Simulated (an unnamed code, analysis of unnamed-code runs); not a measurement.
# V_H in monolayer CaHBr: energy, spin and levels, part 2 of 2

Question: what does V_H cost in monolayer CaHBr, which spin state does it take, and where do its states lie against the vacuum level? Model: a cell of 54 host atoms with 1 H taken out, with vacuum above and below.

unnamed code; plane-wave PAW DFT, PBE; supercells relaxed in a periodic cell with vacuum, the primitive cell and the final single points with the Coulomb interaction cut along the normal.

So far. Step 4 (Band edges against the vacuum level): The band edges were searched for over the zone, on the density of this mesh. The valence top lies 6.85 eV and the conduction bottom 2.63 eV below the vacuum level: a gap of 4.22 eV.

### 5. Relaxing the neutral defect

Level of this step: plane-wave PAW DFT, PBE, fully periodic cell with vacuum; relaxation of a defect in a monolayer at fixed charge, a uniform background where charged (unnamed code).

Atoms start from random displacements, so no symmetry is imposed. The relaxation runs in a plain periodic cell, 19 Å high against 38 Å with the cut-off, with 14 Å between the perfect sheet and its image; that is cheaper, but a defect with a dipole feels the field of its images there. The electron count is odd, and the moment is held at 1 μB.

Input file q0_M1.relax/input.yaml:

```yaml
crystal:
  lattice:
    - [11.48911027, 0.0, 0.0]
    - [0.0, 11.48911027, 0.0]
    - [0.0, 0.0, 19.0]
  atoms:
    - { symbol: Ca, position: [0.0, 0.0, 0.56826808] }
    - { symbol: Ca, position: [0.16666667, 0.16666667, 0.43173192] }
    - { symbol: H, position: [0.16666667, 0.0, 0.5] }
    - { symbol: H, position: [0.0, 0.16666667, 0.5] }
    - { symbol: Br, position: [0.16666667, 0.16666667, 0.64089359] }
    - { symbol: Br, position: [0.0, 0.0, 0.35910641] }
    - { symbol: Ca, position: [0.0, 0.33333333, 0.56826808] }
    - { symbol: Ca, position: [0.16666667, 0.5, 0.43173192] }
    - { symbol: H, position: [0.16666667, 0.33333333, 0.5] }
    - { symbol: H, position: [0.0, 0.5, 0.5] }
    - { symbol: Br, position: [0.16666667, 0.5, 0.64089359] }
    - { symbol: Br, position: [0.0, 0.33333333, 0.35910641] }
    - { symbol: Ca, position: [0.0, 0.66666667, 0.56826808] }
    - { symbol: Ca, position: [0.16666667, 0.83333333, 0.43173192] }
    - { symbol: H, position: [0.16666667, 0.66666667, 0.5] }
    - { symbol: H, position: [0.0, 0.83333333, 0.5] }
    - { symbol: Br, position: [0.16666667, 0.83333333, 0.64089359] }
    - { symbol: Br, position: [0.0, 0.66666667, 0.35910641] }
    - { symbol: Ca, position: [0.33333333, 0.0, 0.56826808] }
    - { symbol: Ca, position: [0.5, 0.16666667, 0.43173192] }
    - { symbol: H, position: [0.5, 0.0, 0.5] }
    - { symbol: H, position: [0.33333333, 0.16666667, 0.5] }
    - { symbol: Br, position: [0.5, 0.16666667, 0.64089359] }
    - { symbol: Br, position: [0.33333333, 0.0, 0.35910641] }
    - { symbol: Ca, position: [0.33333333, 0.33333333, 0.56826808] }
    - { symbol: Ca, position: [0.5, 0.5, 0.43173192] }
    - { symbol: H, position: [0.5, 0.33333333, 0.5] }
    - { symbol: H, position: [0.33333333, 0.5, 0.5] }
    - { symbol: Br, position: [0.5, 0.5, 0.64089359] }
    - { symbol: Br, position: [0.33333333, 0.33333333, 0.35910641] }
    - { symbol: Ca, position: [0.33333333, 0.66666667, 0.56826808] }
    - { symbol: Ca, position: [0.5, 0.83333333, 0.43173192] }
    - { symbol: H, position: [0.33333333, 0.83333333, 0.5] }
    - { symbol: Br, position: [0.5, 0.83333333, 0.64089359] }
    - { symbol: Br, position: [0.33333333, 0.66666667, 0.35910641] }
    - { symbol: Ca, position: [0.66666667, 0.0, 0.56826808] }
    - { symbol: Ca, position: [0.83333333, 0.16666667, 0.43173192] }
    - { symbol: H, position: [0.83333333, 0.0, 0.5] }
    - { symbol: H, position: [0.66666667, 0.16666667, 0.5] }
    - { symbol: Br, position: [0.83333333, 0.16666667, 0.64089359] }
    - { symbol: Br, position: [0.66666667, 0.0, 0.35910641] }
    - { symbol: Ca, position: [0.66666667, 0.33333333, 0.56826808] }
    - { symbol: Ca, position: [0.83333333, 0.5, 0.43173192] }
    - { symbol: H, position: [0.83333333, 0.33333333, 0.5] }
    - { symbol: H, position: [0.66666667, 0.5, 0.5] }
    - { symbol: Br, position: [0.83333333, 0.5, 0.64089359] }
    - { symbol: Br, position: [0.66666667, 0.33333333, 0.35910641] }
    - { symbol: Ca, position: [0.66666667, 0.66666667, 0.56826808] }
    - { symbol: Ca, position: [0.83333333, 0.83333333, 0.43173192] }
    - { symbol: H, position: [0.83333333, 0.66666667, 0.5] }
    - { symbol: H, position: [0.66666667, 0.83333333, 0.5] }
    - { symbol: Br, position: [0.83333333, 0.83333333, 0.64089359] }
    - { symbol: Br, position: [0.66666667, 0.66666667, 0.35910641] }
basis:
  ecutwfc: 420
  xc_grid: 2
hamiltonian:
  xc: pbe
kpoints:
  mp_grid: { grid: [1, 1, 1] }
magnetization:
  spin_polarized: true
  initial_magnetization: 1
  spin_locking: { lock_magnetization: hard }
scf:
  occupations: { method: fixed }
  max_iter: 60
output:
  forces: true
relax:
  f_tol: 0.03
  max_steps: 80
  random_displacement: { amplitude: 0.03, seed: 8666 }
```

The run is started by

```console
> dft run input.yaml --threads 4 --pin off --max-ram 15073MiB --backend cpu --events-out ev --progress --plain --runs-dir out
```

Numbers of over 12 decimals in the logs are rounded to 6 here.

Log:

```text
[...]
Crystal: 53 atoms, lattice volume = 2507.993 Å³
Basis set: ecut = 420 eV, 48983 PW (Γ), exchange–correlation on 160×160×256 points (8 copies of the dense FFT grid, shifted against one another)
Bands: 215, of which v1, the nominal top of the filled ones, is band 162 counted from 1 (161 counted from 0)
Symmetry: 1 space group operations
k-points: 1
[...]
Starting moments: Σ|m| = 1 μB on 53 of 53 sites
[...]
SCF iter   1: F=—  HF=-83150.671806 eV  |F-HF|=—  |Δ(HF+E_count)|=         —  Δρ=1.46e-2 (↑1.40e-2 ↓1.46e-2)  dr2=3.41e1  dr2_m=5.38e-2  M=1.000 μB ∫|m|=1.032 μB  β_m=0.30  ethr=3.10e-3  ⟨swp⟩=10.0  Hψ=1422  notcnv=0  defer=98
[...]
spin=Collinear: Resta preconditioning applied to the charge; magnetization (m = ρ↑ − ρ↓) channel mixes plain (no charge-response kernel on spin).
SCF iter   2: F=—  HF=-83143.979630 eV  |F-HF|=—  |Δ(HF+E_count)|=    6.69e0  Δρ=9.11e-3 (↑8.67e-3 ↓9.11e-3)  dr2=1.14e1  dr2_m=3.12e-2  M=1.000 μB ∫|m|=1.027 μB  β_m=0.51  ethr=3.10e-3  ⟨swp⟩=2.5  Hψ=612  notcnv=0  defer=96
[...]
SCF iter   7: F=-83141.155508 eV  HF=-83141.155504 eV  |F-HF|=4.57e-6  |Δ(HF+E_count)|=   4.76e-5  Δρ=7.88e-6 (↑7.88e-6 ↓7.88e-6)  dr2=4.68e-6  dr2_m=6.17e-8  M=1.000 μB ∫|m|=1.034 μB  ethr=6.97e-9  ⟨swp⟩=5.5  Hψ=1647  notcnv=0
SCF 1 converged in 7 iterations: F = -83141.155508 eV  dr2 = 4.68e-6
[...]
relax step   1: F+E_penalty+E_count = -83141.15550815 eV  Δ(F+E_penalty+E_count) = +0.000e0 eV  max|allowed force component| = 2.809e-1 eV/Å  Δτ_max = 0.0000 Å  (7 SCF iters, dr2 threshold 2.25e-5 eV, accepted)
[...]
relax step   2: F+E_penalty+E_count = -83140.97049383 eV  Δ(F+E_penalty+E_count) = +1.850e-1 eV  max|allowed force component| = 5.784e-1 eV/Å  Δτ_max = 0.1601 Å  (6 SCF iters, dr2 threshold 4.93e-6 eV, rejected (line search))
[...]
relax step   3: F+E_penalty+E_count = -83141.24501497 eV  Δ(F+E_penalty+E_count) = -8.951e-2 eV  max|allowed force component| = 1.115e-2 eV/Å  Δτ_max = 0.0523 Å  (7 SCF iters, accepted)
SCF converged after 7 iterations
Stability checked in part: among states of this total moment the steps that led to this state did not find it unstable. No probe was made; neither looks for a lower state of another moment (fixed_total_moment; see scf.lower_state_search)
Magnetization: 1.0000 μB (162.0000 up, 161.0000 down)
Absolute magnetization: 1.0374 μB (∫|ρ↑−ρ↓|, with the PAW one-centre terms)
[...]
Per-site moments (μB) at R_I (Å): [(0.000164903, 0.953082), (0.000166278, 0.953451), (1.2992311552331672e-5, 0.953252), [... 50 left out ...]
Free energy (F): -83141.245015 eV
[...]
Internal energy: -83141.245015 eV  (E = F + TS)
E sigma→0 (E₀):  -83141.245015 eV
Fermi energy:    0.583755 (↑ 0.583755, ↓ -2.254174) eV
[...]
--- Forces (eV/Å), atoms counted from 1 ---
  atom   1  Ca     0.00382954    -0.00131043     0.00478004
  atom   2  Ca     0.00148759     0.00073810     0.00270099
  [... 23 atoms left out ...]
  atom  26  Ca     0.00052291    -0.00270910     0.00389156
  [... 1 atom left out ...]
  atom  28  H     -0.00144518    -0.00155732     0.00181457
  [... 2 atoms left out ...]
  atom  31  Ca     0.00031657    -0.00107233    -0.00176012
  atom  32  Ca     0.00182084     0.00762405     0.00460491
  atom  33  H     -0.00395758     0.00018047    -0.00311760
  atom  34  Br    -0.00173292     0.01114667     0.00725268
  [... 10 atoms left out ...]
  atom  45  H     -0.00007853    -0.00092342     0.00484721
  [... 2 atoms left out ...]
  atom  48  Ca     0.00449873    -0.00302742    -0.00587981
  [... 2 atoms left out ...]
  atom  51  H      0.00078591    -0.00021782     0.00006834
  [... 1 atom left out ...]
  atom  53  Br     0.00332378     0.00264984    -0.00256206
  max |Σ_I F_I| component: 1.54e-5 eV/Å
--- Relaxed structure (3 steps of the walk, 2 accepted, 0 SCFs on fresh bases) ---
  F+E_penalty+E_count = -83141.24501497 eV   max|allowed force component| = 1.115e-2 eV/Å
  atoms:
    - { symbol: Ca, position: [-0.000388, 0.000220, 0.568067] }
    - { symbol: Ca, position: [0.166147, 0.166752, 0.431728] }
    [... 23 atoms left out ...]
    - { symbol: Ca, position: [0.499659, 0.498077, 0.429991] }
    [... 1 atom left out ...]
    - { symbol: H, position: [0.334167, 0.501301, 0.499925] }
    [... 2 atoms left out ...]
    - { symbol: Ca, position: [0.330911, 0.666680, 0.569934] }
    - { symbol: Ca, position: [0.499612, 0.835357, 0.429968] }
    - { symbol: H, position: [0.334281, 0.832232, 0.500032] }
    - { symbol: Br, position: [0.499793, 0.832560, 0.640258] }
    [... 10 atoms left out ...]
    - { symbol: H, position: [0.665158, 0.501292, 0.499850] }
    [... 2 atoms left out ...]
    - { symbol: Ca, position: [0.668424, 0.666784, 0.569930] }
    [... 2 atoms left out ...]
    - { symbol: H, position: [0.665153, 0.832185, 0.499900] }
    [... 1 atom left out ...]
    - { symbol: Br, position: [0.665916, 0.666611, 0.359459] }
```

It took 56 s on 4 threads of Arm Neoverse V1, shared host; peak memory 2.8 GiB.

In the next tables energies count from the displaced start, and moves from the positions in the input.

The steps of the relaxation:

```
step  energy less that of the first step (eV)  largest force component (eV/Å)
   1                                   0.0000                          0.2809
   2                                   0.1850                          0.5784
   3                                  -0.0895                          0.0111
```

Relaxation step 2 was tried and not accepted.

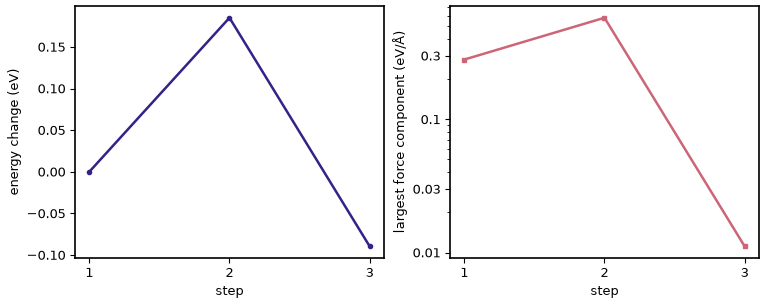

Energy and largest force along the relaxation.

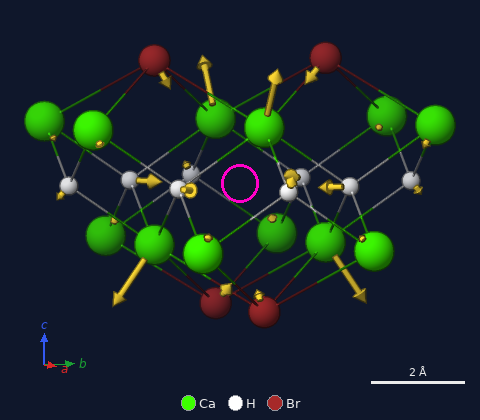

Displacements in the relaxation from the typed sites near the centre, exaggerated, the mean shift taken out; the longest in the cell stands for 0.04 Å. A ring marks the centre wherever it is empty.

The atoms that moved most (Å, from the sites as typed, ahead of the random displacement, the mean shift of all atoms taken out):

```
atom      dx      dy      dz  length
Ca31  -0.024  -0.001   0.033   0.040
Ca48   0.024   0.001   0.032   0.040
Ca32  -0.001   0.023  -0.033   0.040
Ca26   0.000  -0.023  -0.032   0.039
 H33   0.015  -0.013   0.001   0.020
 H45  -0.013   0.014  -0.002   0.020
 H28   0.013   0.014  -0.001   0.020
 H51  -0.014  -0.014  -0.001   0.019
```

The atoms nearest to the centre after the run:

```
atom  distance (Å)
Ca48         2.347
Ca26         2.350
Ca32         2.351
Ca31         2.354
 H45         2.685
 H51         2.686
 H28         2.691
 H33         2.691
```

With the common shift of the atoms taken out, the largest displacement is 0.04 Å, and the sheet with its defect is 0.00 Å thicker than the perfect one.

### 6. Energies and states on the vacuum scale

Single points with the cut-off give energies without the images along the normal, and levels against the vacuum; the images in the plane remain.

The cell differs from the one that the last finished run ended in (c 19.000 → 38.000 Å).

Input file q0_M1.point.pbe/input.yaml:

```yaml
crystal:
  lattice:
    - [11.48911027, 0.0, 0.0]
    - [0.0, 11.48911027, 0.0]
    - [0.0, 0.0, 38.0]
  atoms:
    - { symbol: Ca, position: [-0.00038774, 0.00022012, 0.53403364] }
    - { symbol: Ca, position: [0.16614735, 0.16675166, 0.46586407] }
[... 23 atom lines left out ...]
    - { symbol: Ca, position: [0.49965858, 0.49807738, 0.46499531] }
[... 4 atom lines left out ...]
    - { symbol: Ca, position: [0.33091067, 0.66667958, 0.53496707] }
    - { symbol: Ca, position: [0.49961222, 0.83535701, 0.46498417] }
[... 12 atom lines left out ...]
    - { symbol: H, position: [0.66515826, 0.50129218, 0.49992495] }
[... 2 atom lines left out ...]
    - { symbol: Ca, position: [0.66842375, 0.66678371, 0.5349648] }
[... 2 atom lines left out ...]
    - { symbol: H, position: [0.66515265, 0.83218458, 0.49995] }
[... 1 atom line left out ...]
    - { symbol: Br, position: [0.66591612, 0.66661108, 0.42972968] }
  periodic: [true, true, false]
basis:
  ecutwfc: 420
  xc_grid: 2
hamiltonian:
  xc: pbe
kpoints:
  mp_grid: { grid: [1, 1, 1] }
magnetization:
  spin_polarized: true
  initial_magnetization: 1
  spin_locking: { lock_magnetization: hard }
scf:
  occupations: { method: fixed }
  max_iter: 60
output:
  forces: true
  eigenvalues: true
  eigenstates: { localisation: true }
  populations: true
checkpoint:
  write: "../q0_M1.point.pbe.run"
  compress: false
  write_wavefunctions: false
  write_every: 100000
```

Log:

```text
[...]
Crystal: 53 atoms, lattice volume = 5015.987 Å³
Basis set: ecut = 420 eV, 97983 PW (Γ), exchange–correlation on 160×160×512 points (8 copies of the dense FFT grid, shifted against one another)
Bands: 215, of which v1, the nominal top of the filled ones, is band 162 counted from 1 (161 counted from 0)
Symmetry: 1 space group operations
[...]
k-points: 1
[...]
Starting moments: Σ|m| = 1 μB on 53 of 53 sites
[...]
SCF iter   1: F=—  HF=-83150.750315 eV  |F-HF|=—  |Δ(HF+E_count)|=         —  Δρ=1.03e-2 (↑9.95e-3 ↓1.03e-2)  dr2=3.39e1  dr2_m=5.14e-2  M=1.000 μB ∫|m|=1.031 μB  β_m=0.30  ethr=3.10e-3  ⟨swp⟩=9.0  Hψ=2262  notcnv=0  defer=104
[...]
SCF iter  11: F=-83141.245015 eV  HF=-83141.245015 eV  |F-HF|=2.65e-9  |Δ(HF+E_count)|=   2.68e-8  Δρ=1.38e-7 (↑1.33e-7 ↓1.38e-7)  dr2=2.90e-9  dr2_m=2.57e-10  M=1.000 μB ∫|m|=1.036 μB  ethr=1.10e-11  ⟨swp⟩=3.0  Hψ=897  notcnv=0
SCF 1 converged in 11 iterations: F = -83141.245015 eV  dr2 = 2.90e-9
[...]
SCF converged after 11 iterations
[...]
Magnetization: 1.0000 μB (162.0000 up, 161.0000 down)
Absolute magnetization: 1.0374 μB (∫|ρ↑−ρ↓|, with the PAW one-centre terms)
[...]
Per-site moments (μB) at R_I (Å): [(0.000164781, 0.953082), (0.000166121, 0.953451), (1.3493452453277226e-5, 0.953252), [... 50 left out ...]
Free energy (F): -83141.245015 eV
[...]
Internal energy: -83141.245015 eV  (E = F + TS)
E sigma→0 (E₀):  -83141.245015 eV
Fermi energy:    -4.033312 (↑ -4.033312, ↓ -6.871195) eV
[...]
--- Forces (eV/Å), atoms counted from 1 ---
  atom   1  Ca     0.00382182    -0.00130607     0.00486085
  atom   2  Ca     0.00148997     0.00073920     0.00277482
  [... 23 atoms left out ...]
  atom  26  Ca     0.00052552    -0.00270742     0.00395659
  [... 1 atom left out ...]
  atom  28  H     -0.00144036    -0.00154035     0.00178385
  atom  29  Br    -0.00450194    -0.00595910     0.00727399
  [... 1 atom left out ...]
  atom  31  Ca     0.00032570    -0.00107129    -0.00169989
  atom  32  Ca     0.00181935     0.00761695     0.00467420
  atom  33  H     -0.00394361     0.00015868    -0.00315093
  atom  34  Br    -0.00175850     0.01113652     0.00719004
  [... 10 atoms left out ...]
  atom  45  H     -0.00009139    -0.00090828     0.00480008
  [... 2 atoms left out ...]
  atom  48  Ca     0.00448908    -0.00303220    -0.00583130
  [... 2 atoms left out ...]
  atom  51  H      0.00076560    -0.00022932     0.00001786
  [... 2 atoms left out ...]
  max |Σ_I F_I| component: 1.13e-6 eV/Å
--- Band table (eV) ---
[...]
° read free of the cell's end (the report's vacuum.weakly_bound_levels)
--- Löwdin populations: 53 sites ---
  site symbol       q [e]    m [muB]
     0     Ca      8.4173     0.0004
     1     Ca      8.4172     0.0004
  [... 23 atoms left out ...]
    25     Ca      8.4783     0.0854
  [... 1 atom left out ...]
    27      H      1.6784     0.0042
    28     Br      7.6481     0.0120
  [... 1 atom left out ...]
    30     Ca      8.4780     0.0849
    31     Ca      8.4783     0.0853
    32      H      1.6784     0.0042
    33     Br      7.6482     0.0120
  [... 10 atoms left out ...]
    44      H      1.6784     0.0042
  [... 2 atoms left out ...]
    47     Ca      8.4781     0.0850
  [... 2 atoms left out ...]
    50      H      1.6785     0.0042
  [... 2 atoms left out ...]
  spilling = 0.015529 (of n_electrons = 323.000000)
```

The job ended after 2 min (4 threads; peak memory 6 GiB; 7.8 min of CPU time).

With the cut-off the largest force on the relaxed structure is 0.013 eV/Å, so the structure stays at rest.

From eigenstates.tsv, first k-point; energies on the run's zero. The participation number counts the atoms that a state is spread over, of 53; bands count from 0.

| spin | band | energy (eV) | occupation | participation | largest share on | share |
| --- | --- | --- | --- | --- | --- | --- |
| down | 155 | -7.187 | 1.00 | 15.9 | H44 | 0.15 |
| down | 156 | -7.170 | 1.00 | 17.2 | Br23 | 0.13 |
| down | 157 | -7.160 | 1.00 | 15.8 | H4 | 0.13 |
| down | 158 | -7.160 | 1.00 | 15.5 | H51 | 0.16 |
| down | 159 | -7.159 | 1.00 | 16.4 | H45 | 0.15 |
| down | 160 | -6.871 | 1.00 | 27.3 | H9 | 0.05 |
| down | 161 | -2.825 | 0.00 | 9.6 | Ca26 | 0.15 |
| down | 162 | -2.603 | 0.00 | 40.0 | Ca2 | 0.04 |
| down | 163 | -2.147 | 0.00 | 34.6 | Ca8 | 0.06 |
| down | 164 | -2.147 | 0.00 | 34.6 | Ca14 | 0.06 |
| down | 165 | -2.145 | 0.00 | 32.4 | Ca20 | 0.08 |
| up | 156 | -7.171 | 1.00 | 17.2 | Br23 | 0.13 |
| up | 157 | -7.166 | 1.00 | 20.0 | H51 | 0.09 |
| up | 158 | -7.166 | 1.00 | 16.5 | H33 | 0.12 |
| up | 159 | -7.165 | 1.00 | 16.8 | H45 | 0.12 |
| up | 160 | -6.879 | 1.00 | 27.2 | H9 | 0.05 |
| up | 161 | -4.033 | 1.00 | 8.4 | Ca26 | 0.16 |
| up | 162 | -2.628 | 0.00 | 39.7 | Ca31 | 0.04 |
| up | 163 | -2.163 | 0.00 | 35.7 | Ca36 | 0.06 |
| up | 164 | -2.162 | 0.00 | 35.7 | Ca43 | 0.05 |
| up | 165 | -2.160 | 0.00 | 34.3 | Ca13 | 0.07 |
| up | 166 | -2.145 | 0.00 | 36.4 | Ca1 | 0.06 |

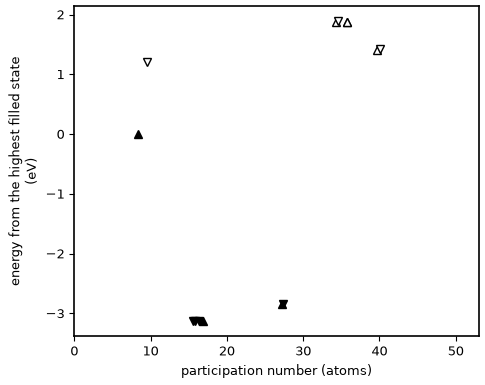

States next to the filling edge at the first k-point: energy against spread. Filled marks are occupied, open marks empty; triangles up and down are the spins.

Under PBE at the zone centre alone, the highest filled state is spin up, spread over 8 of 53 atoms, and the lowest empty one, 1.21 eV above it, is spin down, spread over 10 of 53 atoms.

Valence electrons by atom (Löwdin), nearest atoms first, with the excess over far atoms of the same element, which can also hold differences between inequivalent host sites (the log counts sites from 0):

```csv
atom,distance from the centre (Å),electrons,excess
Ca48,2.35,8.478,0.060
Ca26,2.35,8.478,0.060
Ca32,2.35,8.478,0.060
Ca31,2.35,8.478,0.060
H45,2.69,1.678,-0.002
H51,2.69,1.678,-0.002
H28,2.69,1.678,-0.002
H33,2.69,1.678,-0.002
```

The largest moments in the atoms' spheres: Ca32 0.04, Ca26 0.04, Ca48 0.04, Ca31 0.04, Br35 0.01, Br34 0.01 μB.

Formation energy from total energies, with H (H2 molecule) as references:

```csv
total moment (μB),formation energy (eV)
1,1.36
```

Levels in the gap that spread over about a quarter of the atoms at most (wider ones, and those within about 0.1 eV of an edge, are left out):

```csv
spin,occupation,above the perfect sheet's valence top (eV),atoms it spreads over
down,0.00,4.03,9.6
up,1.00,2.82,8.4
```

### 7. Summary of results

```
valence top of the perfect sheet below vacuum                               : 6.85 eV
gap of the perfect sheet (PBE)                                              : 4.22 eV
largest displacement, common shift taken out                                : 0.04 Å
atoms nearest to the centre                                                 : Ca 2.35, Ca 2.35, Ca 2.35, Ca 2.35, H 2.69, H 2.69, H 2.69, H 2.69 Å
formation energy, elements as references (PBE)                              : 1.36 eV
moment of the lowest state among those obtained                             : 1 μB
levels over 0.1 eV inside the gap, on about a quarter of the atoms or fewer : 2
```

In words: Under PBE the neutral defect costs 1.36 eV against the perfect sheet and the elements' reference phases, with the moment held at 1 μB, the only one obtained. 2 localised Kohn–Sham levels lie inside the gap, counting those on about a quarter of the atoms or fewer and clear of the band edges; the highest filled one is 2.82 eV above the valence top; the lowest empty one is 0.19 eV below the conduction bottom. What this leaves open: the images lie 11.5 Å apart in the plane; semilocal functionals make the gap too small and spread bound carriers; Kohn–Sham levels are not transition levels, and excitons, strong in sheets, are left out; a free-standing sheet, no substrate.

[Logs are printed without paths, hosts, clocks, repeated set-up lines and the standing remarks that a program may print on its own settings, such as how far it seeks lower states.]

[Hosts, paths, dates, database ids (printed as entryN), source tags and the programs' standing remarks are cut or masked in the printed files.]

[Maps of the electrostatic potential energy from the unnamed code leave out the sawtooth potential of an applied field or a dipole correction, so their vacuum need not be flat.]
